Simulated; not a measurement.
# Formation energy and levels of the substitutional impurity vanadium_Si in SiC (P6_3mc)

Wanted: the transition levels of a substitutional impurity in SiC (P6_3mc), from a cell of 108 host atoms with 1 Si taken out and 1 V put in.

Program: an electronic-structure code. Level of theory: place-levels on r2SCAN runs: charge-transition levels and formation energies with image-charge correction and potential alignment at the atomic sites; PAW set soft_1. Results are calculated unless marked as measured.

Experimental background.

For SiC, 6H (bulk crystal, literature), “Charge spill-out and work function of few-layer graphene on SiC(0001)” (2018, arxiv:1806.04908) quotes earlier work: band gap (indirect gap, experimental literature value) 3.03 eV [Literature value cited in passing in the theory part; temperature and measurement method …].

This is a report of a sequence of runs, with most program output left out.

## (1) Starting point

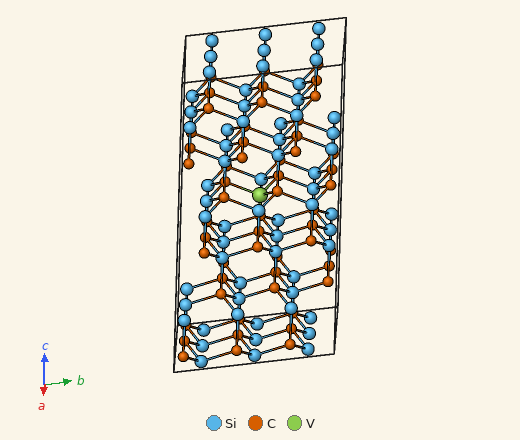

The cell as given, slightly off an axis (silicon blue, carbon orange, vanadium green). Some periodic images of atoms are drawn too.

The cell holds 108 atoms: 53 Si, 54 C and 1 V. Cell: a = 9.236 Å, b = 9.236 Å, c = 15.108 Å, α = 90.0°, β = 90.0°, γ = 120.0°. It derives from SiC (space group P6_3mc). Nearest the centre at fractional (0.667, 0.667, 0.500): V101 at 0.00 Å, C71 at 1.89 Å, C107 at 1.89 Å, C59 at 1.89 Å, C104 at 1.89 Å, Si77 at 3.08 Å, Si53 at 3.08 Å, Si5 at 3.08 Å.

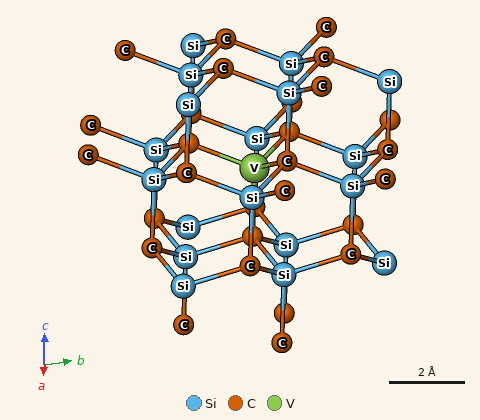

The atoms within 5 Å of the centre.

Known beforehand: the electronic dielectric constant, (7.09, 7.09, 7.35), and the static one, (10.43, 10.43, 10.95), computed on the host (DFPT, PBEsol, on the r2SCAN cell), and a cell off the functional's own equilibrium shifts the ionic part.

The cell's shortest repeat is 9.2 Å.

## (2) Charge states

Levels follow from differences of total energies between charge states, each relaxed by itself.

Each atom starts 0.05 Å or so off its site in a random direction: a symmetric start keeps its symmetry, and would miss off-centre moves and Jahn–Teller distortions. Forces are taken at one point at (¼, ¼, ¼). The cell holds 1 electron more than the neutral one, with a uniform background that keeps it neutral on the whole.

The sampling was tested on the host first: at the k-points planned (1x1x1 shifted 0.25 0.25 0.25) its energy lies -0.041 eV an atom from the dense-mesh value, a large miss, so this sampling is coarse for the host.

One of the inputs; charge, spin and start change from state to state.

qm1.relax/input.yaml

```yaml
crystal:
  lattice:
    - [9.23599493, 0.0, 0.0]
    - [-4.61799746, 7.99860624, 0.0]
    - [0.0, 0.0, 15.1078644]
  atoms:
    - { symbol: Si, position: [0.11111111, 0.22222222, 0.8329854] }
    - { symbol: Si, position: [0.22222222, 0.11111111, 0.3329854] }
[... 2 atom lines left out ...]
    - { symbol: Si, position: [0.0, 0.0, 0.49972248] }
[... 17 atom lines left out ...]
    - { symbol: C, position: [0.22222222, 0.44444444, 0.54152848] }
[... 5 atom lines left out ...]
    - { symbol: Si, position: [0.0, 0.66666667, 0.49972248] }
[... 20 atom lines left out ...]
    - { symbol: Si, position: [0.55555556, 0.44444444, 0.3329854] }
    - { symbol: Si, position: [0.55555556, 0.44444444, 0.66650102] }
[... 1 atom line left out ...]
    - { symbol: Si, position: [0.33333333, 0.33333333, 0.49972248] }
[... 5 atom lines left out ...]
    - { symbol: C, position: [0.55555556, 0.44444444, 0.54152848] }
[... 2 atom lines left out ...]
    - { symbol: Si, position: [0.55555556, 0.77777778, 0.3329854] }
    - { symbol: Si, position: [0.55555556, 0.77777778, 0.66650102] }
[... 1 atom line left out ...]
    - { symbol: Si, position: [0.33333333, 0.66666667, 0.49972248] }
[... 5 atom lines left out ...]
    - { symbol: C, position: [0.55555556, 0.77777778, 0.54152848] }
[... 5 atom lines left out ...]
    - { symbol: Si, position: [0.66666667, 0.0, 0.49972248] }
[... 5 atom lines left out ...]
    - { symbol: C, position: [0.88888889, 0.11111111, 0.54152848] }
[... 5 atom lines left out ...]
    - { symbol: Si, position: [0.66666667, 0.33333333, 0.49972248] }
[... 5 atom lines left out ...]
    - { symbol: C, position: [0.88888889, 0.44444444, 0.54152848] }
[... 2 atom lines left out ...]
    - { symbol: Si, position: [0.88888889, 0.77777778, 0.3329854] }
    - { symbol: Si, position: [0.88888889, 0.77777778, 0.66650102] }
[... 1 atom line left out ...]
    - { symbol: V, position: [0.66666667, 0.66666667, 0.49972248] }
[... 2 atom lines left out ...]
    - { symbol: C, position: [0.66666667, 0.66666667, 0.37436694] }
[... 2 atom lines left out ...]
    - { symbol: C, position: [0.88888889, 0.77777778, 0.54152848] }
    - { symbol: C, position: [0.77777778, 0.88888889, 0.04152848] }
  host:
    repeats: [3, 3, 1]
    atoms:
      - { symbol: Si, position: [0.33333333, 0.66666667, 0.8329854] }
      - { symbol: Si, position: [0.66666667, 0.33333333, 0.3329854] }
      # ... 10 more atoms of the perfect host
total_charge: -1
basis:
  ecutwfc: 500
  xc_grid: 2
hamiltonian:
  xc: r2scan
  pseudopotentials: { kind: paw, paw: { folder: soft_1 } }
kpoints:
  mp_grid: { grid: [1, 1, 1], shift: [0.25, 0.25, 0.25] }
scf:
  occupations: { method: fixed }
  max_iter: 60
output:
  forces: true
  charged_corrections:
    epsilon: [7.09, 7.09, 7.35]
    static_epsilon: [10.43, 10.43, 10.95]
    defect_position: [0.666667, 0.666667, 0.499722]
relax:
  f_tol: 0.02
  max_steps: 80
  random_displacement: { amplitude: 0.05, seed: 4590 }
checkpoint:
  write: "../qm1.relax.run"
  compress: false
  write_wavefunctions: true
  write_every: 100000
```

Command:

```
> dft run input.yaml --threads 4 --pin off --max-ram 15073MiB --backend cpu --events-out ev --progress --plain --runs-dir out
```

Defect states can disperse in a cell of this size, so the energy is taken again at a 2×2×2 shifted mesh, on the relaxed structure.

The run of this state that the levels use, under r2SCAN:

qm1.point/input.yaml

```yaml
crystal:
  checkpoint: "../qm1.relax.run"
  host: checkpoint
total_charge: -1
basis:
  ecutwfc: 500
  xc_grid: 2
hamiltonian:
  xc: r2scan
  pseudopotentials: { kind: paw, paw: { folder: soft_1 } }
kpoints:
  mp_grid: { grid: [2, 2, 2], shift: [0.5, 0.5, 0.5] }
scf:
  occupations: { method: fermi_dirac, width: 0.01 }
  max_iter: 60
output:
  forces: true
  eigenvalues: true
  charged_corrections:
    epsilon: [7.09, 7.09, 7.35]
    static_epsilon: [10.43, 10.43, 10.95]
    defect_position: [0.666667, 0.666667, 0.499722]
  eigenstates: { localisation: true }
  populations: true
  band_densities: [{ bands: [v1, v1] }, { bands: [c1, c1] }]
  write_density: true
  write_potential: true
  volumetric_format: npy
checkpoint:
  read: "../qm1.relax.run"
  write: "../qm1.point.run"
  compress: false
  write_wavefunctions: false
  write_every: 100000
```

Relaxations under r2SCAN at one point at (¼, ¼, ¼); times on 4 threads of Arm Neoverse V1, shared host:

```csv
charge,moment (μB),occupations,outcome,steps,largest displacement against the far atoms (Å),time
−1,0,fixed,converged,7,0.12,6.6 min
0,1,fixed,converged,5,0.09,7.7 min
+1,0,fixed,converged,5,0.05,3.3 min
−1,2,fixed,converged,5,0.14,6.8 min
```

Single points under r2SCAN at a 2×2×2 shifted mesh; times on 4 threads of Arm Neoverse V1, shared host:

```csv
charge,moment (μB),occupations,outcome,time
−1,0,fermi-dirac,converged,4.9 min
0,1,fermi-dirac,converged,8.5 min
+1,0,fermi-dirac,converged,3.8 min
−1,2,fermi-dirac,converged,8.4 min
```

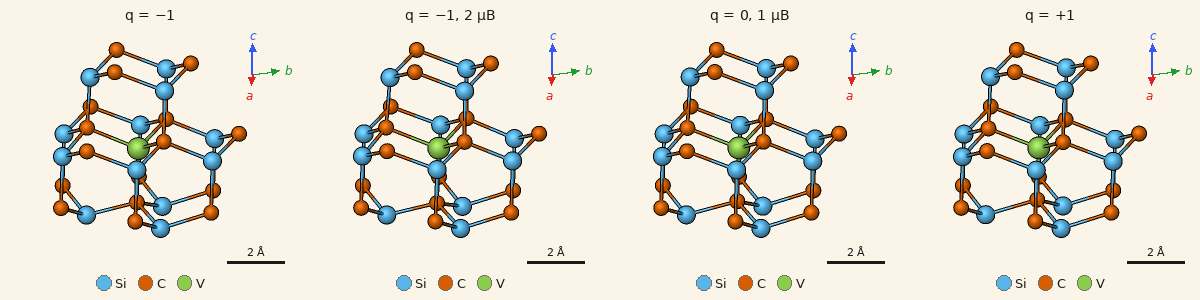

The structures near the centre after relaxation with r2SCAN, by charge.

Distances (Å) from V101 to the nearest atoms after relaxation with r2SCAN:

```csv
charge,moment (μB),1.,2.,3.,4.,5.,6.
−1,0,C 1.97,C 1.97,C 1.98,C 1.99,Si 3.06,Si 3.06
−1,2,C 2.00,C 2.01,C 2.01,C 2.01,Si 3.07,Si 3.07
0,1,C 1.95,C 1.96,C 1.97,C 1.97,Si 3.08,Si 3.08
+1,0,C 1.90,C 1.92,C 1.92,C 1.92,Si 3.09,Si 3.09
```

## (3) Levels against the band edges, r2SCAN

A charged cell interacts with its images and the background, and its potential has another zero than the host's. place-levels removes the first by a point-charge model, screened by the static dielectric constant since the ions have relaxed around the charge, and the second by comparing potentials at atoms far from the defect.

The host is a run of the defect-free crystal in the same cutoffs, grids and k-points, so that basis and sampling errors cancel in part in the differences. The host is run in a cell of 12 atoms on a matching mesh. Its band edges are searched through the zone by a band path, so the gap is smaller than, or equal to, that on the mesh. Chemical potentials are energies per atom of Si (diamond) and V (bcc), run with the same functional and cutoff.

levels.point.yaml

```yaml
host:
  run: host.point.run
states: [qm1.point.run, q0_M1.point.run, qp1.point.run, qm1_M2.point.run]
geometry_from:
  qm1.point.run: qm1.relax.run
  q0_M1.point.run: q0_M1.relax.run
  qp1.point.run: qp1.relax.run
  qm1_M2.point.run: qm1_M2.relax.run
  host.point.run: host.relax.run
chemical_potentials:
  Si:
    energy: -639.06578
    dataset: <sha256 of the dataset>
  V:
    energy: -2917.049412
    dataset: "<sha256 of the dataset>"
epsilon: [7.09, 7.09, 7.35]
static_epsilon: [10.43, 10.43, 10.95]
vertical:
  - { from: qm1.point.run, to: qm1.point_neutral.run }
  - { from: qp1.point.run, to: qp1.point_neutral.run }
  - { from: qm1_M2.point.run, to: qm1_M2.point_neutral.run }
```

Command:

```
> dft place-levels levels.point.yaml -- --threads 4 --pin off --max-ram 15073MiB
```

Run time: 0.64 s. Hardware: 4 threads of Arm Neoverse V1, shared host.

Levels between the charges placed, in eV above the valence top:

```csv
,gap (eV),(+1/0),(0/−1)
r2SCAN,2.37,1.04,1.79
```

Corrections by state:

```csv
charge,moment (μB),image terms and alignment (eV),band filling (eV),ε used,"over the lowest of its charge, as the program ranks them, band filling apart (eV)"
+1,0.0,0.229,-,"principal values (10.43, 10.43, 10.95)",0.000
0,1.0,0.000,-,-,0.000
−1,2.0,0.084,-,"principal values (10.43, 10.43, 10.95)",0.000
−1,0.0,0.068,-,"principal values (10.43, 10.43, 10.95)",1.061
```

The charged structures listed were also run neutral, and place-levels reads from each pair, by the potential or the spins, how wide the charge is by which they differ; that can be the carrier of either run.

```csv
charge,rms radius (Å),spread where it is widest against the cell (Å),wide from (Å),reading
+1,1.9,1.17,1.39,narrow
−1,1.7,1.03,1.39,narrow
```

The neutral runs of these pairs need not share the spin of the lowest neutral state, and very wide values only mean spread over the cell.

From the program's caveats on the states, each cut to its opening words:

- charge 0 (1 μB), −1 (2 μB): flagged: stability check not made
- charge −1: the host's ions (past the first shell or, of a walk that freed a part, those that it held) aren't shown at rest: they stand up to 0.023 Å off their sites, 0.29 [...]
- charge −1: its sublattices stand up to 0.0103 Å off the host's, which by the two runs' forces adds about +0.01 eV to its energy against the host's, and moves the band [...]

Chemical potentials of the elements' reference phases, run alike. Formation energies (elemental references), with the Fermi level at the valence top and at the conduction bottom (gap 2.37 eV):

```csv
charge,at valence top (eV),at conduction bottom (eV),correction included (eV)
+1,1.10,3.47,0.23
0,2.14,2.14,0.00
−1,3.93,1.56,0.08
```

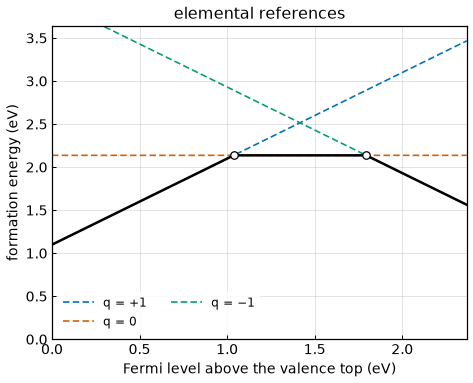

Formation energy against Fermi level; the thick line follows the lowest charge state and circles mark the transition levels.

## (4) The same at the relaxations' own k-points

The relaxations' own energies give the levels at their sampling, for comparison.

levels.relax_mesh.yaml

```yaml
host:
  run: host.relax.run
states: [qm1.relax.run, q0_M1.relax.run, qp1.relax.run, qm1_M2.relax.run]
chemical_potentials:
  Si:
    energy: -639.06578
    dataset: <sha256 of the dataset>
  V:
    energy: -2917.049412
    dataset: "<sha256 of the dataset>"
```

Command:

```
> dft place-levels levels.relax_mesh.yaml -- --threads 4 --pin off --max-ram 15073MiB
```

It took 0.18 s on 4 threads.

Levels between neighbouring charges, in eV above the valence top:

```csv
,gap (eV),(+1/0),(0/−1)
"one point at (¼, ¼, ¼)",2.38,1.00,1.86
a 2×2×2 shifted mesh,2.37,1.04,1.79
```

Going from one point at (¼, ¼, ¼) to a 2×2×2 shifted mesh moves the levels that carry no band-filling term by up to 0.07 eV and formation energies against the elements by up to 0.33 eV.

## (5) Results

| Quantity | Value |
| --- | --- |
| gap of the host | 2.37 eV (r2SCAN) |
| level (plus 1/0) | 1.04 eV above the valence top |
| level (0/minus 1) | 1.79 eV above the valence top |
| lowest of the charges placed, just above the valence top (0.02 eV) | +1 |
| lowest of the charges placed, just below the conduction bottom (0.02 eV) | −1 |
| lowest formation energy at mid-gap of the charges run, elemental references | 2.14 eV |

**Reading.** Of the charges placed (−1, 0 and +1), the lowest changes at 1.04 eV (+1/0) and 1.79 eV (0/−1) above the valence top, in a gap of 2.37 eV. Charges above +1 and below −1 were not placed, so these runs say nothing of levels that involve them. States placed: +1 at 0 μB; 0 at 1 μB; −1 at 2 μB and 0 μB. Other spin states or structures, where not listed, weren't placed. V is taken at its element; compounds, which aren't counted here, bound the chemical potentials and would shift these formation energies. Going from one point at (¼, ¼, ¼) to a 2×2×2 shifted mesh moves the levels that carry no band-filling term by up to 0.07 eV and formation energies against the elements by up to 0.33 eV. Limits: r2SCAN makes the gap too small and tends to spread out bound carriers; force components of up to 0.31 eV/Å remain in a run at the final settings.

Comparison with the measured values:

| quantity | measured | r2SCAN |
| --- | --- | --- |
| band gap (least gap of the host) (eV) | 3.03 | 2.37 (-0.66 eV) |

Measured values from arxiv:1806.04908 (2018).

How well it matches: The band gap is off by -0.66 eV: a clear miss. Local and semilocal functionals usually give gaps below the measured ones. Zero-point and thermal motion shift the measured gap.

[Logs are printed without paths, hosts, clocks, repeated set-up lines and the standing remarks that a program may print on its own settings, such as how far it seeks lower states.]

[Hosts, paths, dates, database ids (printed as entryN), source tags and the programs' standing remarks are cut or masked in the printed files.]

[Where a table of states has a column of steps, it counts the stored structures, which are thinned; the runs took as many ionic steps or more.]

[A defect's name tells the site on which it was built; relaxed atoms can leave that site.]

[For some hosts the program warned that the k-mesh of the response run may be too coarse for force constants and the static dielectric constant; such warnings are not shown here.]
